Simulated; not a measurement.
# CH₃ClZn: a spread of methods and bases

Aim: run CH₃ClZn under a spread of inputs, and see what each costs and gives.

Computed with an electronic-structure code, Gaussian basis. Level: the settings change from run to run.

**1. The geometry**

The structure was relaxed beforehand with PBE0-D4 in a triple-zeta def2 set.

SMILES `Cl[CH2][ZnH]`, 6 atoms, charge 0, spin multiplicity 1.

Atoms are counted from 1 here; the program's logs count them from 0.

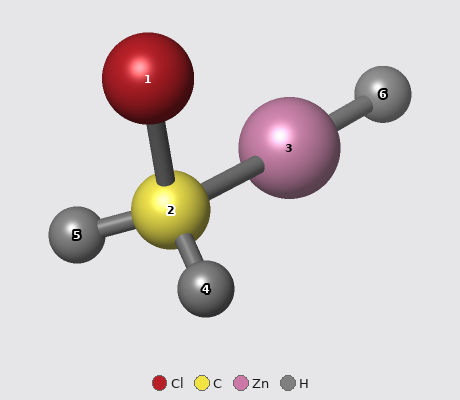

The geometry (chlorine red, carbon yellow, zinc pink, hydrogen grey); atoms are numbered from 1 in the order of the file.

**2. PBE0-DH/6-31G***

Set apart from the defaults: charge -1, multiplicity 2, atoms shaken by 0.03 Å, density fitting with def2-universal-jkfit, finite nuclei, a point charge of -1.00 e beside it, the search for lower states set to full.

Input file in.yaml:

```yaml
crystal:
  periodic: [false, false, false]
  atoms:
    - {symbol: Cl, position_ang: [0.950957, -1.645364, -0.311653]}
    - {symbol: C, position_ang: [-0.211520, -0.312006, -0.488959]}
    - {symbol: Zn, position_ang: [0.043421, 0.983392, 0.866733]}
    - {symbol: H, position_ang: [-0.071659, 0.005744, -1.550705]}
    - {symbol: H, position_ang: [-1.225206, -0.813855, -0.601766]}
    - {symbol: H, position_ang: [0.352312, 1.838374, 2.100354]}
basis:
  gaussian: {orbitals: "6-31G*", fitting: {mean_field: def2-universal-jkfit}, nuclear_model: gaussian, point_charges: [{charge: -1.00, position_ang: [4.894, -0.160, -0.632]}]}
total_charge: -1
magnetization: {spin_polarized: true, initial_magnetization: 1}
hamiltonian: {xc: {name: PBE0-DH}}
scf: {lower_state_search: full}
```

The run is started by

```sh
> dft run in.yaml --threads 2 --pin off --events-out ev --progress --plain --max-ram 4352MiB
```

Log:

```text
Functional definition: PBE0-DH
  name "PBE0-DH"
  cite "Brémond & Adamo, J. Chem. Phys. 135, 024106 (2011) doi:10.1063/1.3604569"
  cite "Perdew, Burke & Ernzerhof, Phys. Rev. Lett. 77, 3865 (1996) doi:10.1103/PhysRevLett.77.3865"
  parameter a = 1/2
  parameter c = 1/8
  exchange = (1 - a)*pbe_x + a*exact_x
  correlation = (1 - c)*pbe_c + c*(mp2_os + mp2_ss)
521 factors; integrals over basis functions are off by at most 2.7e-1 eV
mean field evaluation 1: about -61994.6100 eV, gradient 1.9e1 eV
mean field evaluation 2: about -61994.6113 eV, gradient 1.9e1 eV
mean field evaluation 4: about -61996.2969 eV, gradient 2.7e0 eV
mean field evaluation 8: about -61996.3532 eV, gradient 1.1e-1 eV
mean field evaluation 16: about -61996.3559 eV, gradient 3.4e-3 eV
mean field evaluation 32: about -61978.0486 eV, gradient 3.2e1 eV
mean field evaluation 64: about -61996.2261 eV, gradient 4.3e-1 eV
mean field evaluation 96: about -61996.3555 eV, gradient 2.8e-2 eV
mean field -61996.35586318 eV, -2278.3240553326 hartree, gradient 6.0e-6 eV, S^2 0.751479; 5 other end points of the search recorded, 0 dependent functions left out
11 core orbitals not correlated: weight in the atoms' cores, before any rotation towards them, 1.000 or more for the frozen orbitals, at most 0.000 for the correlated occupied ones
reference -61996.35588581 eV, -2278.3240561641 hartree; 18, 17 occupied and 47, 48 virtual orbitals, 521 factors
second order -19.67832032 eV of doubles, -0.00000000 eV of singles
Total energy: -61998.81567585 eV, -2278.4144517807 hartree
```

Wall time 6 s (2 threads of Arm Neoverse V2, shared host).

⟨S²⟩ 0.751.

**3. PBE0/STO-3G**

This run has D3(BJ) with three-body dispersion.

Input file in.yaml:

```yaml
crystal:
  periodic: [false, false, false]
  atoms:
    - {symbol: Cl, position_ang: [0.988098, -1.687288, -0.303552]}
    - {symbol: C, position_ang: [-0.199732, -0.355131, -0.572066]}
    - {symbol: Zn, position_ang: [0.083530, 0.897521, 0.902367]}
    - {symbol: H, position_ang: [0.007401, 0.052272, -1.561083]}
    - {symbol: H, position_ang: [-1.186274, -0.817003, -0.593272]}
    - {symbol: H, position_ang: [0.349178, 1.845629, 2.081506]}
basis:
  gaussian: {orbitals: STO-3G}
hamiltonian: {xc: {name: PBE0}, dispersion: d3bjatm}
```

The command is unchanged.

Log (excerpt; [...] marks lines left out):

```text
Functional definition: PBE0
  name "PBE0"
  cite "Adamo & Barone, J. Chem. Phys. 110, 6158 (1999) doi:10.1063/1.478522"
  cite "Perdew, Burke & Ernzerhof, Phys. Rev. Lett. 77, 3865 (1996) doi:10.1103/PhysRevLett.77.3865"
  parent pbe
[...]
366 factors; integrals over basis functions are off by at most 6.0e-4 eV
[...]
mean field -61300.64628892 eV, -2252.7572000474 hartree, gradient 5.6e-6 eV, S^2 0.000000; 6 other end points of the search recorded, 0 dependent functions left out
reference -61300.64630450 eV, -2252.7572006198 hartree; 28, 28 occupied and 7, 7 virtual orbitals, 366 factors
Total energy: -61300.74330356 eV, -2252.7607652695 hartree
```

Run time: 16 s. Hardware: 2 threads of Arm Neoverse V2, shared host.

**4. r2SCAN0/6-31G**

in.yaml, as its differences from that of step 3:

```diff
@@ -10,3 +10,3 @@
 basis:
-  gaussian: {orbitals: STO-3G}
-hamiltonian: {xc: {name: PBE0}, dispersion: d3bjatm}
+  gaussian: {orbitals: 6-31G}
+hamiltonian: {xc: {name: r2SCAN0}}
```

The command is unchanged.

Log (excerpt; [...] marks lines left out):

```text
Functional definition: r2SCAN0
  name "r2SCAN0"
  cite "Bursch, Neugebauer, Ehlert & Grimme, J. Chem. Phys. 156, 134105 (2022) doi:10.1063/5.0086040"
  cite "Furness, Kaplan, Ning, Perdew & Sun, J. Phys. Chem. Lett. 11, 8208 (2020) doi:10.1021/acs.jpclett.0c02405"
  cite "Furness, Kaplan, Ning, Perdew & Sun, J. Phys. Chem. Lett. 11, 9248 (2020) doi:10.1021/acs.jpclett.0c03077"
  parent r2scan
[...]
651 factors; integrals over basis functions are off by at most 3.2e-4 eV
[...]
mean field -62014.33582088 eV, -2278.9848065908 hartree, gradient 2.1e-5 eV, S^2 0.000000; 0 other end points of the search recorded, 0 dependent functions left out
reference -62014.33583093 eV, -2278.9848069602 hartree; 28, 28 occupied and 29, 29 virtual orbitals, 651 factors
Total energy: -62014.33583093 eV, -2278.9848069602 hartree
```

Wall time 1.8 s (2 threads of Arm Neoverse V2, shared host).

**5. CCSD/def2-TZVPP**

Set apart from the defaults: atoms shaken by 0.08 Å, correlated electrons set to all.

Input file in.yaml:

```yaml
crystal:
  periodic: [false, false, false]
  atoms:
    - {symbol: Cl, position_ang: [1.040215, -1.817537, -0.332451]}
    - {symbol: C, position_ang: [-0.307391, -0.468105, -0.587026]}
    - {symbol: Zn, position_ang: [0.089143, 0.970052, 0.688457]}
    - {symbol: H, position_ang: [-0.032682, 0.144137, -1.515544]}
    - {symbol: H, position_ang: [-1.116960, -0.861082, -0.487927]}
    - {symbol: H, position_ang: [0.233385, 1.948010, 2.152877]}
basis:
  gaussian: {orbitals: def2-TZVPP}
hamiltonian: {xc: {name: HF}}
correlation: {method: ccsd, electrons: all}
```

The command is unchanged.

Log (excerpt; [...] marks lines left out):

```text
Functional definition: HF
  name "HF"
  cite "Fock, Z. Phys. 61, 126 (1930) doi:10.1007/BF01340294"
  parent pbe
[...]
1115 factors; integrals over basis functions are off by at most 9.1e-4 eV
[...]
mean field -61956.47591042 eV, -2276.8584941003 hartree, gradient 1.6e-6 eV, S^2 0.000000; 0 other end points of the search recorded, 0 dependent functions left out
reference -61956.47591042 eV, -2276.8584941003 hartree; 28, 28 occupied and 151, 151 virtual orbitals, 1115 factors
second order -38.74101567 eV of doubles, -0.00000000 eV of singles
cycle   1  -35.75673825 eV  change     3.0e0 eV  update   1.5e-1
[...]
cycle  12  -37.22574801 eV  change    1.4e-5 eV  update   1.2e-5
Total energy: -61993.70165843 eV, -2278.2265151071 hartree
```

Wall time 95 s (2 threads of Arm Neoverse V2, shared host); peak memory 2.9 GiB.

T1 0.012.

**6. HF/cc-pVTZ-DK**

Input file in.yaml:

```yaml
crystal:
  periodic: [false, false, false]
  atoms:
    - {symbol: Cl, position_ang: [0.988098, -1.687288, -0.303552]}
    - {symbol: C, position_ang: [-0.199732, -0.355131, -0.572066]}
    - {symbol: Zn, position_ang: [0.083530, 0.897521, 0.902367]}
    - {symbol: H, position_ang: [0.007401, 0.052272, -1.561083]}
    - {symbol: H, position_ang: [-1.186274, -0.817003, -0.593272]}
    - {symbol: H, position_ang: [0.349178, 1.845629, 2.081506]}
basis:
  gaussian: {orbitals: cc-pVTZ-DK}
hamiltonian: {xc: {name: HF}}
output: {forces: true}
```

The command is unchanged.

Log (excerpt; [...] marks lines left out):

```text
Functional definition: HF
  name "HF"
  cite "Fock, Z. Phys. 61, 126 (1930) doi:10.1007/BF01340294"
  parent pbe
[...]
1109 factors; integrals over basis functions are off by at most 9.4e-4 eV
[...]
mean field -62444.98079192 eV, -2294.8107173750 hartree, gradient 1.5e-5 eV, S^2 0.000000; 0 other end points of the search recorded, 0 dependent functions left out
[...]
reference -62444.98079192 eV, -2294.8107173750 hartree; 28, 28 occupied and 146, 146 virtual orbitals, 1109 factors
Total energy: -62444.98079192 eV, -2294.8107173750 hartree
Relativity: scalar
Atom 0 at     0.988098    -1.687288    -0.303552 Å, force     0.231084    -0.328170    -0.009746 eV/Å
Atom 1 at    -0.199732    -0.355131    -0.572066 Å, force    -0.576356     0.095645    -0.624848 eV/Å
Atom 2 at     0.083530     0.897521     0.902367 Å, force     0.041646     0.189889     0.221911 eV/Å
Atom 3 at     0.007401     0.052272    -1.561083 Å, force    -0.083580    -0.211875     0.317858 eV/Å
Atom 4 at    -1.186274    -0.817003    -0.593272 Å, force     0.369560     0.118123    -0.049453 eV/Å
Atom 5 at     0.349178     1.845629     2.081506 Å, force     0.017646     0.136388     0.144278 eV/Å
Dipole moment:    -0.322970     0.335780    -0.096739 e Å
```

Run time: 3.5 s. Hardware: 2 threads of Arm Neoverse V2, shared host.

Largest force 0.855 eV/Å, dipole 2.29 D.

**7. revPBE0/6-31G**

This run has atoms shaken by 0.03 Å, D3(BJ) with three-body dispersion.

Input file in.yaml:

```yaml
crystal:
  periodic: [false, false, false]
  atoms:
    - {symbol: Cl, position_ang: [1.023197, -1.694246, -0.256741]}
    - {symbol: C, position_ang: [-0.183287, -0.348770, -0.593235]}
    - {symbol: Zn, position_ang: [0.119936, 0.939210, 0.883700]}
    - {symbol: H, position_ang: [0.011759, 0.015840, -1.577510]}
    - {symbol: H, position_ang: [-1.135647, -0.819523, -0.599428]}
    - {symbol: H, position_ang: [0.360966, 1.831509, 2.103759]}
basis:
  gaussian: {orbitals: 6-31G}
hamiltonian: {xc: {name: revPBE0}, dispersion: d3bjatm}
```

Same command.

Log (excerpt; [...] marks lines left out):

```text
Functional definition: revPBE0
  name "revPBE0"
  cite "Zhang & Yang, Phys. Rev. Lett. 80, 890 (1998) doi:10.1103/PhysRevLett.80.890"
  cite "Adamo & Barone, J. Chem. Phys. 110, 6158 (1999) doi:10.1063/1.478522"
  cite "Perdew, Burke & Ernzerhof, Phys. Rev. Lett. 77, 3865 (1996) doi:10.1103/PhysRevLett.77.3865"
[...]
650 factors; integrals over basis functions are off by at most 3.2e-4 eV
[...]
mean field -62011.42371209 eV, -2278.8777885667 hartree, gradient 6.4e-6 eV, S^2 0.000000; 0 other end points of the search recorded, 0 dependent functions left out
reference -62011.42374928 eV, -2278.8777899333 hartree; 28, 28 occupied and 29, 29 virtual orbitals, 650 factors
Total energy: -62011.66812479 eV, -2278.8867705678 hartree
```

It took 0.85 s on 2 threads of Arm Neoverse V2, shared host.

**8. SPW92/def2-TZVPP**

This run has relativity set to scalar, the search for lower states set to full.

Input file in.yaml:

```yaml
crystal:
  periodic: [false, false, false]
  atoms:
    - {symbol: Cl, position_ang: [0.988098, -1.687288, -0.303552]}
    - {symbol: C, position_ang: [-0.199732, -0.355131, -0.572066]}
    - {symbol: Zn, position_ang: [0.083530, 0.897521, 0.902367]}
    - {symbol: H, position_ang: [0.007401, 0.052272, -1.561083]}
    - {symbol: H, position_ang: [-1.186274, -0.817003, -0.593272]}
    - {symbol: H, position_ang: [0.349178, 1.845629, 2.081506]}
basis:
  gaussian: {orbitals: def2-TZVPP}
hamiltonian: {xc: {name: SPW92}, pseudopotentials: {relativity: scalar}}
scf: {lower_state_search: full}
output: {forces: true}
```

Launched as before.

Log (excerpt; [...] marks lines left out):

```text
Functional definition: SPW92
  name "SPW92"
  cite "Dirac, Proc. Camb. Phil. Soc. 26, 376 (1930) doi:10.1017/S0305004100016108"
  cite "Slater, Phys. Rev. 81, 385 (1951) doi:10.1103/PhysRev.81.385"
  cite "Perdew & Wang, Phys. Rev. B 45, 13244 (1992) doi:10.1103/PhysRevB.45.13244"
[...]
1150 factors; their error is unknown
[...]
mean field -62292.11708016 eV, -2289.1930795825 hartree, gradient 2.1e-5 eV, S^2 0.000000; 2 other end points of the search recorded, 0 dependent functions left out
[...]
reference -62292.11711979 eV, -2289.1930810388 hartree; 28, 28 occupied and 151, 151 virtual orbitals, 1150 factors
Total energy: -62292.11711979 eV, -2289.1930810388 hartree
Relativity: scalar
Atom 0 at     0.988098    -1.687288    -0.303552 Å, force    -0.147904     0.219749     0.014950 eV/Å
Atom 1 at    -0.199732    -0.355131    -0.572066 Å, force     0.458027     0.189914     0.735583 eV/Å
Atom 2 at     0.083530     0.897521     0.902367 Å, force    -0.039113    -0.196622    -0.224870 eV/Å
Atom 3 at     0.007401     0.052272    -1.561083 Å, force     0.073626     0.170997    -0.230764 eV/Å
Atom 4 at    -1.186274    -0.817003    -0.593272 Å, force    -0.278504    -0.085433     0.054819 eV/Å
Atom 5 at     0.349178     1.845629     2.081506 Å, force    -0.066132    -0.298605    -0.349718 eV/Å
Dipole moment:    -0.257569     0.250557    -0.092627 e Å
```

Run time: 3 s. Hardware: 2 threads of Arm Neoverse V2, shared host.

Largest force 0.887 eV/Å, dipole 1.78 D.

**9. wB97M-V/def2-SVP**

Options: multiplicity 3, relativity set to scalar, high accuracy, the search for lower states set to off.

in.yaml, as its differences from that of step 8:

```diff
@@ -10,5 +10,7 @@
 basis:
-  gaussian: {orbitals: def2-TZVPP}
-hamiltonian: {xc: {name: SPW92}, pseudopotentials: {relativity: scalar}}
-scf: {lower_state_search: full}
+  gaussian: {orbitals: def2-SVP}
+magnetization: {spin_polarized: true, initial_magnetization: 2}
+hamiltonian: {xc: {name: wB97M-V}, pseudopotentials: {relativity: scalar}}
+accuracy: high
+scf: {lower_state_search: off}
 output: {forces: true}
```

Same command.

Log (excerpt; [...] marks lines left out):

```text
Functional definition: wB97M-V
  name "wB97M-V"
  cite "Mardirossian & Head-Gordon, J. Chem. Phys. 144, 214110 (2016) doi:10.1063/1.4952647"
  cite "Becke, J. Chem. Phys. 107, 8554 (1997) doi:10.1063/1.475007"
  cite "Vydrov & Van Voorhis, J. Chem. Phys. 133, 244103 (2010) doi:10.1063/1.3521275"
  # Of w^i u^j: cxij and so on, Table III.
[...]
  gx(w, u) = 1 - cx + cx01*u + cx10*w
  gss(w, u) = css00 + css04*u^4 + css10*w + css20*w^2 + css43*w^4*u^3
  gos(w, u) = cos00 + cos10*w + (cos20 + cos21*u)*w^2 + (cos60 + cos61*u)*w^6
[...]
      + integral(e_c_pw_mod_opposite_spin*gos(b97_w_opposite, b97_u_opposite)) + vv10(b, c)
[...]
1611 factors; integrals over basis functions are off by at most 1.0e-8 eV
289 factors; integrals over basis functions are off by at most 2.4e-9 eV
[...]
mean field -62398.85115052 eV, -2293.1154843210 hartree, gradient 9.6e-8 eV, S^2 2.005534; 0 other end points of the search recorded, 0 dependent functions left out
[...]
reference -62398.85115496 eV, -2293.1154844844 hartree; 29, 27 occupied and 49, 51 virtual orbitals, 1611 factors
Total energy: -62398.85115496 eV, -2293.1154844844 hartree
Relativity: scalar
Atom 0 at     0.988098    -1.687288    -0.303552 Å, force     3.022472    -3.544599     0.544144 eV/Å
Atom 1 at    -0.199732    -0.355131    -0.572066 Å, force    -2.107524     1.313342    -1.419622 eV/Å
Atom 2 at     0.083530     0.897521     0.902367 Å, force    -1.111582     1.357852    -0.151376 eV/Å
Atom 3 at     0.007401     0.052272    -1.561083 Å, force     0.378670     0.963822     0.006738 eV/Å
Atom 4 at    -1.186274    -0.817003    -0.593272 Å, force    -0.604092     0.248109     0.803635 eV/Å
Atom 5 at     0.349178     1.845629     2.081506 Å, force     0.422056    -0.338526     0.216482 eV/Å
Dipole moment:    -0.034318    -0.103072    -0.134898 e Å
Checks for a lower state left out: stability, starts, cluster_reference, orbital_swaps, neighbouring_geometries, increment
```

It took 73 s on 2 threads of Arm Neoverse V2, shared host.

Largest force 4.690 eV/Å, dipole 0.83 D, ⟨S²⟩ 2.006.

**10. The runs in one table**

| level | charge | multiplicity | geometry | functions | energy (eV) | time |
| --- | --- | --- | --- | --- | --- | --- |
| PBE0-DH/6-31G* | -1 | 2 | shaken, point charge | 76 | -61998.816 | 6 s |
| PBE0/STO-3G | 0 | 1 | relaxed | 35 | -61300.743 | 16 s |
| r2SCAN0/6-31G | 0 | 1 | relaxed | 57 | -62014.336 | 1.8 s |
| CCSD/def2-TZVPP | 0 | 1 | shaken | 179 | -61993.702 | 95 s |
| HF/cc-pVTZ-DK | 0 | 1 | relaxed | 174 | -62444.981 | 3.5 s |
| revPBE0/6-31G | 0 | 1 | shaken | 57 | -62011.668 | 0.85 s |
| SPW92/def2-TZVPP | 0 | 1 | relaxed | 179 | -62292.117 | 3 s |
| wB97M-V/def2-SVP | 0 | 3 | relaxed | 78 | -62398.851 | 73 s |

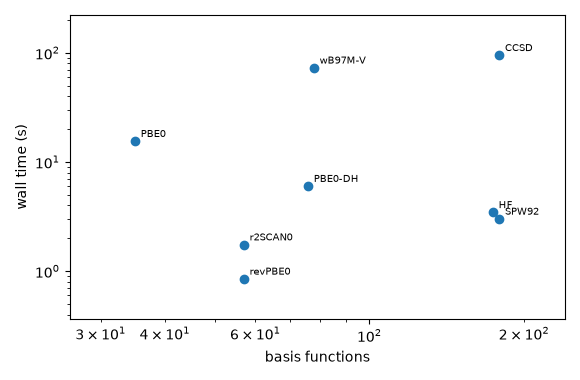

Wall time against the number of basis functions (shared host).

**11. Outcome**

| quantity | value |
| --- | --- |
| runs | 8 |
| quickest | revPBE0/6-31G, 0.85 s |
| slowest | CCSD/def2-TZVPP, 95 s |
| spread of total energies, same state and geometry | 1144.2 eV |
| dipole, same state and geometry | 1.78 to 2.29 D |

In words: Run time spans a factor of 112, from revPBE0/6-31G to CCSD/def2-TZVPP. The jobs differ in tasks and options as well as level. The totals spread over 1144 eV; they can't be compared across methods or bases. Some of these runs are scalar-relativistic and others not, which shifts the totals of all-electron atoms past neon by eV; core potentials, where a basis has them, take the core out of the total altogether. At the PBE0-D4/def2-TZVP geometry and in the same state, runs without warnings or point charges leave forces up to 0.89 eV/Å (SPW92/def2-TZVPP).
